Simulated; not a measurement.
**C₄H₄F₂: single points with varied inputs**

Aim: run C₄H₄F₂ under a spread of inputs, and see what each costs and gives.

Program: an electronic-structure code, Gaussian basis. Level of theory: the settings change from run to run. These are calculated values, not measurements.

**1. The geometry**

The structure was relaxed beforehand with PBE0-D4 in a triple-zeta def2 set.

SMILES `F[C@@H]1C=C[C@H]1F`, 10 atoms, charge 0, spin multiplicity 1.

Atoms are counted from 1 here; the program's logs count them from 0.

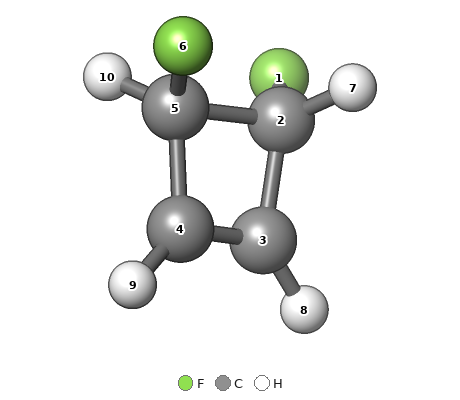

The structure; fluorine green, carbon grey, hydrogen white; atoms are numbered from 1 in the order of the file.

As a file:

```xyz
10
C4H4F2
F    -0.8879   -0.2197    1.8933
C    -0.7729   -0.0871    0.5300
C     0.0024   -1.1481   -0.1946
C     0.8362   -0.2756   -0.7652
C     0.3164    0.8905    0.0234
F    -0.1247    1.9794   -0.6901
H    -1.7618    0.1383    0.1230
H    -0.1063   -2.2244   -0.2299
H     1.6150   -0.3517   -1.5129
H     0.9667    1.2473    0.8260
```

**2. B2PLYP/def2-mTZVPP**

This run has charge -1, multiplicity 2.

Contents of in.yaml:

```yaml
crystal:
  periodic: [false, false, false]
  atoms:
    - {symbol: F, position_ang: [-0.887891, -0.219687, 1.893252]}
    - {symbol: C, position_ang: [-0.772902, -0.087098, 0.530035]}
    - {symbol: C, position_ang: [0.002364, -1.148117, -0.194609]}
    - {symbol: C, position_ang: [0.836172, -0.275583, -0.765188]}
    - {symbol: C, position_ang: [0.316358, 0.890543, 0.023388]}
    - {symbol: F, position_ang: [-0.124709, 1.979361, -0.690128]}
    - {symbol: H, position_ang: [-1.761800, 0.138297, 0.123003]}
    - {symbol: H, position_ang: [-0.106349, -2.224420, -0.229906]}
    - {symbol: H, position_ang: [1.615023, -0.351717, -1.512910]}
    - {symbol: H, position_ang: [0.966731, 1.247320, 0.825960]}
basis:
  gaussian: {orbitals: def2-mTZVPP}
total_charge: -1
magnetization: {spin_polarized: true, initial_magnetization: 1}
hamiltonian: {xc: {name: B2PLYP}}
output: {forces: true}
```

Started as:

```bash
$ dft run in.yaml --threads 4 --pin off --events-out ev --progress --plain --max-ram 10444MiB
```

The log of the run, shortened:

```text
Functional definition: B2PLYP
  name "B2PLYP"
  cite "Grimme, J. Chem. Phys. 124, 034108 (2006) doi:10.1063/1.2148954"
  cite "Becke, Phys. Rev. A 38, 3098 (1988) doi:10.1103/PhysRevA.38.3098"
  cite "Lee, Yang & Parr, Phys. Rev. B 37, 785 (1988) doi:10.1103/PhysRevB.37.785"
[...]
1311 factors; integrals over basis functions are off by at most 1.3e-3 eV
[...]
mean field -9630.30999404 eV, -353.9073646224 hartree, gradient 6.7e-6 eV, S^2 0.756740; 0 other end points of the search recorded, 0 dependent functions left out
6 core orbitals not correlated: weight in the atoms' cores, before any rotation towards them, 1.000 or more for the frozen orbitals, at most 0.000 for the correlated occupied ones
reference -9630.31013305 eV, -353.9073697309 hartree; 18, 17 occupied and 120, 121 virtual orbitals, 1311 factors
second order -32.61905522 eV of doubles, -0.00000000 eV of singles
[...]
Total energy: -9639.11727796 eV, -354.2310263366 hartree
Atom 0 at    -0.887891    -0.219687     1.893252 Å, force    -0.387525     0.157904     1.942641 eV/Å
Atom 1 at    -0.772902    -0.087098     0.530035 Å, force     0.497210    -0.803984    -2.226210 eV/Å
Atom 2 at     0.002364    -1.148117    -0.194609 Å, force    -3.034198    -3.247998     2.327454 eV/Å
Atom 3 at     0.836172    -0.275583    -0.765188 Å, force     2.971042     3.356641    -2.253613 eV/Å
Atom 4 at     0.316358     0.890543     0.023388 Å, force     1.186541    -2.091528     0.258771 eV/Å
Atom 5 at    -0.124709     1.979361    -0.690128 Å, force    -0.713026     1.734693    -0.656682 eV/Å
Atom 6 at    -1.761800     0.138297     0.123003 Å, force    -0.273122     0.239677     0.299833 eV/Å
Atom 7 at    -0.106349    -2.224420    -0.229906 Å, force    -0.200547     0.097368    -0.016827 eV/Å
Atom 8 at     1.615023    -0.351717    -1.512910 Å, force     0.069646     0.127721     0.169768 eV/Å
Atom 9 at     0.966731     1.247320     0.825960 Å, force    -0.116022     0.429507     0.154866 eV/Å
Dipole moment:    -0.164764     0.283341     0.192517 e Å
```

Wall time 8.5 s (4 threads of Intel Xeon Platinum 8488C, shared host); peak memory 0.87 GiB.

Largest force 5.017 eV/Å, ⟨S²⟩ 0.757.

**3. revPBE/cc-pVTZ**

Set apart from the defaults: finite nuclei.

in.yaml: that of step 2 with these lines changed.

```diff
@@ -14,6 +14,4 @@
 basis:
-  gaussian: {orbitals: def2-mTZVPP}
-total_charge: -1
-magnetization: {spin_polarized: true, initial_magnetization: 1}
-hamiltonian: {xc: {name: B2PLYP}}
+  gaussian: {orbitals: cc-pVTZ, nuclear_model: gaussian}
+hamiltonian: {xc: {name: revPBE}}
 output: {forces: true}
```

Same command.

The log of the run, shortened:

```text
Functional definition: revPBE
  name "revPBE"
  cite "Zhang & Yang, Phys. Rev. Lett. 80, 890 (1998) doi:10.1103/PhysRevLett.80.890"
  cite "Perdew, Burke & Ernzerhof, Phys. Rev. Lett. 77, 3865 (1996) doi:10.1103/PhysRevLett.77.3865"
[...]
1188 factors; their error is unknown
[...]
mean field -9645.54099642 eV, -354.4670936358 hartree, gradient 3.2e-5 eV, S^2 0.000000; 0 other end points of the search recorded, 0 dependent functions left out
[...]
reference -9645.54103700 eV, -354.4670951274 hartree; 23, 23 occupied and 213, 213 virtual orbitals, 1188 factors
Total energy: -9645.54103700 eV, -354.4670951274 hartree
Atom 0 at    -0.887891    -0.219687     1.893252 Å, force    -0.136510    -0.100930     0.928708 eV/Å
Atom 1 at    -0.772902    -0.087098     0.530035 Å, force    -0.232886    -0.054355    -0.203490 eV/Å
Atom 2 at     0.002364    -1.148117    -0.194609 Å, force    -0.258979    -0.604253     0.063548 eV/Å
Atom 3 at     0.836172    -0.275583    -0.765188 Å, force     0.524242     0.148118    -0.373465 eV/Å
Atom 4 at     0.316358     0.890543     0.023388 Å, force     0.269818    -0.009147     0.160255 eV/Å
Atom 5 at    -0.124709     1.979361    -0.690128 Å, force    -0.257290     0.778142    -0.468529 eV/Å
Atom 6 at    -1.761800     0.138297     0.123003 Å, force    -0.252122     0.066327    -0.137277 eV/Å
Atom 7 at    -0.106349    -2.224420    -0.229906 Å, force    -0.026721    -0.276222    -0.001122 eV/Å
Atom 8 at     1.615023    -0.351717    -1.512910 Å, force     0.195652    -0.014305    -0.196267 eV/Å
Atom 9 at     0.966731     1.247320     0.825960 Å, force     0.174797     0.066624     0.227638 eV/Å
Dipole moment:     0.158849    -0.273170    -0.185602 e Å
```

Run time: 1.6 s. Hardware: 4 threads of Intel Xeon Platinum 8488C, shared host; peak memory 0.29 GiB.

Largest force 0.944 eV/Å, dipole 1.76 D.

**4. MP2/cc-pVTZ-DK**

Set apart from the defaults: correlated electrons set to outside_noble_gas.

in.yaml: that of step 3 with these lines changed.

```diff
@@ -14,4 +14,4 @@
 basis:
-  gaussian: {orbitals: cc-pVTZ, nuclear_model: gaussian}
-hamiltonian: {xc: {name: revPBE}}
-output: {forces: true}
+  gaussian: {orbitals: cc-pVTZ-DK}
+hamiltonian: {xc: {name: HF}}
+correlation: {method: mp2, electrons: outside_noble_gas}
```

Launched as before.

The log of the run:

```text
Functional definition: HF
  name "HF"
  cite "Fock, Z. Phys. 61, 126 (1930) doi:10.1007/BF01340294"
  parent pbe
  exchange = exact_x
  correlation = 0
1394 factors; integrals over basis functions are off by at most 1.0e-3 eV
mean field evaluation 1: about -9601.5213 eV, gradient 3.6e1 eV
mean field evaluation 2: about -9601.8351 eV, gradient 3.5e1 eV
mean field evaluation 4: about -9604.7731 eV, gradient 4.5e0 eV
mean field evaluation 8: about -9604.8266 eV, gradient 2.4e-1 eV
mean field -9604.82698284 eV, -352.9708812339 hartree, gradient 1.8e-6 eV, S^2 0.000000; 0 other end points of the search recorded, 0 dependent functions left out
6 core orbitals not correlated: weight in the atoms' cores, before any rotation towards them, 1.000 or more for the frozen orbitals, at most 0.000 for the correlated occupied ones
reference -9604.82698284 eV, -352.9708812339 hartree; 17, 17 occupied and 213, 213 virtual orbitals, 1394 factors
second order -30.87299845 eV of doubles, -0.00000000 eV of singles
Total energy: -9635.69998130 eV, -354.1054430007 hartree
Relativity: scalar
```

Wall time 2.7 s (4 threads of Intel Xeon Platinum 8488C, shared host); peak memory 0.57 GiB.

**5. LC-wPBE/cc-pVTZ-DK**

Set apart from the defaults: the search for lower states set to light.

in.yaml: that of step 4 with these lines changed.

```diff
@@ -15,3 +15,4 @@
   gaussian: {orbitals: cc-pVTZ-DK}
-hamiltonian: {xc: {name: HF}}
-correlation: {method: mp2, electrons: outside_noble_gas}
+hamiltonian: {xc: {name: LC-wPBE}}
+scf: {lower_state_search: light}
+output: {forces: true}
```

Same command.

The log of the run, shortened:

```text
Functional definition: LC-wPBE
  name "LC-wPBE"
  cite "Vydrov & Scuseria, J. Chem. Phys. 125, 234109 (2006) doi:10.1063/1.2409292"
  cite "Heyd & Scuseria, J. Chem. Phys. 120, 7274 (2004) doi:10.1063/1.1668634"
  cite "Ernzerhof & Perdew, J. Chem. Phys. 109, 3313 (1998) doi:10.1063/1.476928"
  cite "Perdew, Burke & Ernzerhof, Phys. Rev. Lett. 77, 3865 (1996) doi:10.1103/PhysRevLett.77.3865"
  parent pbe
[...]
1192 factors; their error is unknown
360 factors; integrals over basis functions are off by at most 2.0e-5 eV
[...]
mean field -9649.25470157 eV, -354.6035697829 hartree, gradient 1.8e-5 eV, S^2 0.000000; 0 other end points of the search recorded, 0 dependent functions left out
[...]
reference -9649.25470157 eV, -354.6035697831 hartree; 23, 23 occupied and 213, 213 virtual orbitals, 1192 factors
Total energy: -9649.25470157 eV, -354.6035697831 hartree
Relativity: scalar
Atom 0 at    -0.887891    -0.219687     1.893252 Å, force     0.029836    -0.003158     0.002221 eV/Å
Atom 1 at    -0.772902    -0.087098     0.530035 Å, force     0.035227     0.085613    -0.100413 eV/Å
Atom 2 at     0.002364    -1.148117    -0.194609 Å, force     0.274618     0.291670    -0.154418 eV/Å
Atom 3 at     0.836172    -0.275583    -0.765188 Å, force    -0.292089    -0.261591     0.174856 eV/Å
Atom 4 at     0.316358     0.890543     0.023388 Å, force    -0.033259    -0.088994     0.098013 eV/Å
Atom 5 at    -0.124709     1.979361    -0.690128 Å, force    -0.017531    -0.017997    -0.016536 eV/Å
Atom 6 at    -1.761800     0.138297     0.123003 Å, force     0.091878    -0.012857     0.004314 eV/Å
Atom 7 at    -0.106349    -2.224420    -0.229906 Å, force    -0.001867     0.062315    -0.007377 eV/Å
Atom 8 at     1.615023    -0.351717    -1.512910 Å, force    -0.035873     0.002572     0.051473 eV/Å
Atom 9 at     0.966731     1.247320     0.825960 Å, force    -0.050939    -0.057572    -0.052133 eV/Å
Dipole moment:     0.177504    -0.305251    -0.207399 e Å
```

It took 2.5 s on 4 threads of Intel Xeon Platinum 8488C, shared host; peak memory 0.42 GiB.

Largest force 0.429 eV/Å, dipole 1.97 D.

**6. PBE0-DH/def2-mTZVP**

Set apart from the defaults: charge +1, multiplicity 2, finite nuclei.

in.yaml: that of step 5 with these lines changed.

```diff
@@ -14,5 +14,5 @@
 basis:
-  gaussian: {orbitals: cc-pVTZ-DK}
-hamiltonian: {xc: {name: LC-wPBE}}
-scf: {lower_state_search: light}
-output: {forces: true}
+  gaussian: {orbitals: def2-mTZVP, nuclear_model: gaussian}
+total_charge: 1
+magnetization: {spin_polarized: true, initial_magnetization: 1}
+hamiltonian: {xc: {name: PBE0-DH}}
```

Launched as before.

The log of the run, shortened:

```text
Functional definition: PBE0-DH
  name "PBE0-DH"
  cite "Brémond & Adamo, J. Chem. Phys. 135, 024106 (2011) doi:10.1063/1.3604569"
  cite "Perdew, Burke & Ernzerhof, Phys. Rev. Lett. 77, 3865 (1996) doi:10.1103/PhysRevLett.77.3865"
[...]
1140 factors; integrals over basis functions are off by at most 1.4e-3 eV
[...]
mean field -9623.01591757 eV, -353.6393122564 hartree, gradient 9.8e-7 eV, S^2 0.754286; 2 other end points of the search recorded, 0 dependent functions left out
6 core orbitals not correlated: weight in the atoms' cores, before any rotation towards them, 1.000 or more for the frozen orbitals, at most 0.000 for the correlated occupied ones
reference -9623.01593467 eV, -353.6393128848 hartree; 17, 16 occupied and 103, 104 virtual orbitals, 1140 factors
second order -28.90160174 eV of doubles, -0.00000000 eV of singles
Total energy: -9626.62863489 eV, -353.7720771691 hartree
```

It took 3.2 s on 4 threads of Intel Xeon Platinum 8488C, shared host; peak memory 0.35 GiB.

⟨S²⟩ 0.754.

[end of part 1 of 2]
